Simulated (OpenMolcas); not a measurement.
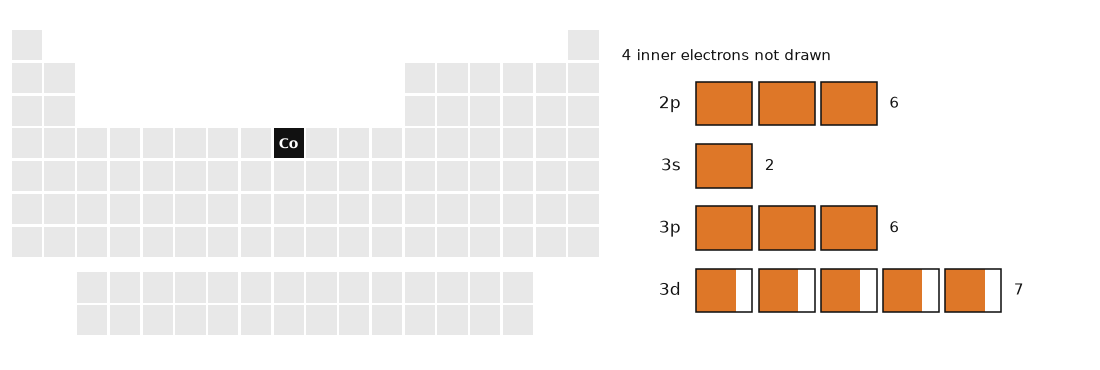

Left, the place of cobalt in the periodic table; right, the outer shells of the leading configuration of the lowest level: a box for each of the 2l + 1 orbitals, shaded by the share of the shell that is filled, with the electron count at the right.

Run report: Co²⁺, multiconfigurational calculation (part 1 of 2)

System: Co²⁺, among 6 point charges of −2.2 e at 2.12 Å, octahedron (Oh), whose field is part of the energies.
Method: state-averaged CASSCF, active space 7 electrons in the shell 3d, basis ANO-RCC-VTZP, DKH2 scalar Hamiltonian, spin-orbit coupling by RASSI with atomic mean-field integrals (OpenMolcas).

Summary:

| quantity | value |
| --- | --- |
| outcome | converged |
| energy of the lowest spin-free term | −1397.61930 hartree |
| energy of the lowest spin-orbit level | −1397.62259 hartree |
| largest spread among components of a term | 0.0 cm⁻¹ |
| hardware | 1 thread of Arm Neoverse V2, 24 GiB of memory available, shared host |
| wall time | 9.5 s |

Notes:

Without dynamic correlation the splittings between terms come out too large, often by 20 to 50 %. To bear in mind: point charges lack covalency, field too small at true ligand charges; small active space favours high spin, ground spin may be wrong.

Input:
```
&GATEWAY
Coord
1

Co 0.0 0.0 0.0
Basis=ANO-RCC-VTZP
Group=XYZ
NoMove
AngMom=0.0 0.0 0.0
AMFI
XField
3 Angstrom 0
2.120000 0.000000 0.000000 -2.200000
0.000000 2.120000 0.000000 -2.200000
0.000000 0.000000 2.120000 -2.200000
&SEWARD
&RASSCF
FileOrb=start.orb
Symmetry=1
Spin=4
nActEl=7 0 0
Inactive=3 6
Ras2=5 0
CIRoot=10 10 1
SDav=10
CIMx=300
Iter=120 100
PrWF=0.3
OrbListing=Nothing
MaxOrb=0
SupSym
1
15 4 5 6 7 8 12 13 14 15 16 17 18 19 20 21
0
>>> COPY $Project.JobIph JOB001
&RASSCF
FileOrb=start.orb
Symmetry=1
Spin=2
nActEl=7 0 0
Inactive=3 6
Ras2=5 0
CIRoot=40 40 1
SDav=40
CIMx=300
Iter=120 100
PrWF=0.3
OrbListing=Nothing
MaxOrb=0
SupSym
1
15 4 5 6 7 8 12 13 14 15 16 17 18 19 20 21
0
>>> COPY $Project.JobIph JOB002
&RASSI
NrOfJobIphs=2 10 40
1 2 3 4 5 6 7 8 9 10
1 2 3 4 5 6 7 8 9 10 11 12 13 14 15 16 17 18 19 20 21 22 23 24 25 26 27
28 29 30 31 32 33 34 35 36 37 38 39 40
IphNames
JOB001
JOB002
EJob
SpinOrbit
DIPRint=1.0
SOCoupling=1000.0
Subsets=2
Property=9
'ANGMOM' 1 'ANGMOM' 2 'ANGMOM' 3 'MLTPL  1' 1 'MLTPL  1' 2 'MLTPL  1' 3
'AMFI' 1 'AMFI' 2 'AMFI' 3
SOProperty=3
'ANGMOM' 1 'ANGMOM' 2 'ANGMOM' 3
```

The file start.orb holds starting orbitals from an earlier step. A driver script formed the levels outside the program, from RASSI's spin-orbit matrix and the active-space energies, averaged over the components of each term or state.

Launched with:
```bash
OMP_NUM_THREADS=1 MOLCAS_MEM=1689 MOLCAS_PROJECT=a pymolcas a.inp > a.log  # once for each step of the input, in one work folder
```

The program's output (extracts):
```
--- SEWARD ---
Basis set label: CO.ANO-RCC...6S5P3D2F1G.

      Electronic valence basis set:
      ------------------
      Associated Effective Charge  27.000000 au
      Associated Actual Charge     27.000000 au
      Nuclear Model: Point charge

      Shell  nPrim  nBasis  Cartesian Spherical Contaminant
         s      21       6        X
         p      15       5        X
         d      10       3                 X
         f       6       2                 X
         g       4       1                 X
                  Relativistic Douglas-Kroll-Hess integrals:
                    - DKH order of Hamiltonian: 2
                    - DKH order of Properties : 0
                  Atomic mean-field integrals
--- RASSCF ---
Wave function specifications:
      -----------------------------

      Number of closed shell electrons          18
      Number of electrons in active shells       7
      Max number of holes in RAS1 space          0
      Max nr of electrons in RAS3 space          0
      Number of inactive orbitals                9
      Number of active orbitals                  5
      Number of secondary orbitals              45
      Spin quantum number                      1.5
      State symmetry                             1
Orbital specifications:
      -----------------------

      Symmetry species                           1   2
                                                ag  au
      Frozen orbitals                            0   0
      Inactive orbitals                          3   6
      Active orbitals                            5   0
      RAS1 orbitals                              0   0
      RAS2 orbitals                              5   0
      RAS3 orbitals                              0   0
      Secondary orbitals                        22  23
      Deleted orbitals                           0   0
      Number of basis functions                 30  29
      Number of CSFs                            10
      Number of root(s) required                10
      Iter CI   SX   CI       RASSCF       Energy    max ROT     max BLB   max BLB  Level Ln srch  Step   QN
          iter iter root      energy       change     param      element    value   shift minimum  type update
 Nr of preliminary CI iterations:   1
      Total energies have been shifted. Add                -1000.00 au
        1   1   11    0  -397.51967231    0.00E+00   9.43E-02    6  14 1  2.54E-01*  0.16   0.00    SX    NO
        2   1   11    0  -397.55171322   -3.20E-02* -5.59E-02    6  12 2  2.06E-01*  0.41   0.00    SX    NO
        3   1   11    0  -397.56858194   -1.69E-02*  3.28E-02    6  12 2 -1.26E-01*  0.22   0.00    SX    NO
        4   1   11    0  -397.57364882   -5.07E-03*  3.21E-02    4  10 2  9.41E-02*  0.35   0.00    SX    NO
        5   1   11    0  -397.57720193   -3.55E-03*  1.25E-02    6  12 2 -7.12E-02*  0.24   0.59    LS   YES
        6   1   10    0  -397.58080412   -3.60E-03*  7.06E-03    6  12 2 -6.37E-03*  0.28   1.06    QN   YES
        7   1   10    0  -397.58094431   -1.40E-04*  8.53E-03    6  14 1  1.92E-03*  0.28   2.25    LS   YES
        8   1   10    0  -397.58100638   -6.21E-05* -3.45E-03    6  12 2  4.67E-03*  0.28   1.03    QN   YES
        9   1    9    0  -397.58102770   -2.13E-05*  6.66E-04    6  12 2  9.33E-04*  0.28   1.21    QN   YES
       10   1    7    0  -397.58102880   -1.10E-06* -1.61E-04    8  21 1 -1.01E-04*  0.28   1.09    QN   YES
       11   1    7    0  -397.58102884   -4.38E-08* -4.15E-05    6  12 2 -4.13E-05   0.28   1.26    QN   YES
       12   1    4    0  -397.58102885   -2.72E-09   9.08E-07    6  12 2 -4.40E-06   0.28   1.02    QN   YES
      Convergence after 12 iterations
       13   1    4    0  -397.58102885   -6.59E-12   9.08E-07    6  12 2 -3.99E-07   0.28   1.02    QN   YES
      Natural orbitals and occupation numbers for root  1
      sym 1:   1.891386   1.108614   1.108614   1.891386   1.000000
      Natural orbitals and occupation numbers for root  2
      sym 1:   1.894167   1.894167   1.105833   1.105833   1.000000
      Natural orbitals and occupation numbers for root  3
      sym 1:   1.129595   1.870405   1.000000   1.870405   1.129595
::    RASSCF root number  1 Total energy:  -1397.61930009
::    RASSCF root number  2 Total energy:  -1397.61930009
::    RASSCF root number  3 Total energy:  -1397.61930009
::    RASSCF root number  4 Total energy:  -1397.60199215
::    RASSCF root number  5 Total energy:  -1397.60199215
::    RASSCF root number  6 Total energy:  -1397.60199215
::    RASSCF root number  7 Total energy:  -1397.58056613
::    RASSCF root number  8 Total energy:  -1397.52194854
::    RASSCF root number  9 Total energy:  -1397.52194854
::    RASSCF root number 10 Total energy:  -1397.52194854
--- RASSCF ---
Wave function specifications:
      -----------------------------

      Number of closed shell electrons          18
      Number of electrons in active shells       7
      Max number of holes in RAS1 space          0
      Max nr of electrons in RAS3 space          0
      Number of inactive orbitals                9
      Number of active orbitals                  5
      Number of secondary orbitals              45
      Spin quantum number                      0.5
      State symmetry                             1
Orbital specifications:
      -----------------------

      Symmetry species                           1   2
                                                ag  au
      Frozen orbitals                            0   0
      Inactive orbitals                          3   6
      Active orbitals                            5   0
      RAS1 orbitals                              0   0
      RAS2 orbitals                              5   0
      RAS3 orbitals                              0   0
      Secondary orbitals                        22  23
      Deleted orbitals                           0   0
      Number of basis functions                 30  29
      Number of CSFs                            40
      Number of root(s) required                40
      Iter CI   SX   CI       RASSCF       Energy    max ROT     max BLB   max BLB  Level Ln srch  Step   QN
          iter iter root      energy       change     param      element    value   shift minimum  type update
 Nr of preliminary CI iterations:   1
      Total energies have been shifted. Add                -1000.00 au
        1   1    9    0  -397.46068150    0.00E+00   9.92E-03    8  16 1 -1.57E-02*  0.28   0.00    SX    NO
        2   1   11    0  -397.46104928   -3.68E-04*  3.27E-03    6  12 2 -1.87E-02*  0.25   0.00    SX    NO
        3   1   11    0  -397.46116025   -1.11E-04* -5.14E-03    6  12 2  1.08E-02*  0.27   0.00    SX    NO
        4   1   11    0  -397.46121477   -5.45E-05* -2.85E-03    6  12 2 -1.08E-02*  0.25   0.00    SX    NO
        5   1   11    0  -397.46124400   -2.92E-05* -1.28E-03    6  12 2  8.57E-03*  0.26   0.55    LS   YES
        6   1    8    0  -397.46130422   -6.02E-05*  1.40E-03    7  20 1 -5.00E-04*  0.26   1.01    QN   YES
        7   1    8    0  -397.46130926   -5.04E-06* -1.91E-03    7  20 1 -2.97E-04*  0.26   2.37    LS   YES
        8   1    6    0  -397.46131181   -2.55E-06* -4.09E-05    8  16 1  1.47E-04*  0.26   1.01    QN   YES
        9   1    6    0  -397.46131183   -2.20E-08*  1.35E-05    6  12 2  2.22E-05   0.26   1.14    QN   YES
       10   1    5    0  -397.46131183   -9.64E-10   2.96E-06    7  15 1 -3.46E-06   0.26   1.13    QN   YES
      Convergence after 10 iterations
       11   1    5    0  -397.46131183   -3.39E-11   2.96E-06    7  15 1 -6.13E-07   0.26   1.13    QN   YES
      Natural orbitals and occupation numbers for root  1
      sym 1:   1.879632   1.871696   1.824941   1.071779   0.351951
      Natural orbitals and occupation numbers for root  2
      sym 1:   1.837881   1.845817   1.892571   0.351951   1.071779
      Natural orbitals and occupation numbers for root  3
      sym 1:   1.720045   1.226554   1.824588   1.165673   1.063140
::    RASSCF root number  1 Total energy:  -1397.53647825
::    RASSCF root number  2 Total energy:  -1397.53647825
::    RASSCF root number  3 Total energy:  -1397.52821829
::    RASSCF root number  4 Total energy:  -1397.52821829
::    RASSCF root number  5 Total energy:  -1397.52821829
::    RASSCF root number  6 Total energy:  -1397.52649258
::    RASSCF root number  7 Total energy:  -1397.52649258
::    RASSCF root number  8 Total energy:  -1397.52649258
::    RASSCF root number  9 Total energy:  -1397.52068747
::    RASSCF root number 10 Total energy:  -1397.50132740
::    RASSCF root number 11 Total energy:  -1397.50132739
::    RASSCF root number 12 Total energy:  -1397.50132739
::    RASSCF root number 13 Total energy:  -1397.49740070
::    RASSCF root number 14 Total energy:  -1397.49740070
::    RASSCF root number 15 Total energy:  -1397.49740070
::    RASSCF root number 16 Total energy:  -1397.49472672
::    RASSCF root number 17 Total energy:  -1397.49472672
::    RASSCF root number 18 Total energy:  -1397.49472672
::    RASSCF root number 19 Total energy:  -1397.49102247
::    RASSCF root number 20 Total energy:  -1397.49102247
::    RASSCF root number 21 Total energy:  -1397.48121435
::    RASSCF root number 22 Total energy:  -1397.48121435
::    RASSCF root number 23 Total energy:  -1397.48062545
::    RASSCF root number 24 Total energy:  -1397.48062545
::    RASSCF root number 25 Total energy:  -1397.48062545
::    RASSCF root number 26 Total energy:  -1397.47885047
::    RASSCF root number 27 Total energy:  -1397.47885047
::    RASSCF root number 28 Total energy:  -1397.47885047
::    RASSCF root number 29 Total energy:  -1397.41234404
::    RASSCF root number 30 Total energy:  -1397.41234404
```

(Continued in part 2.)
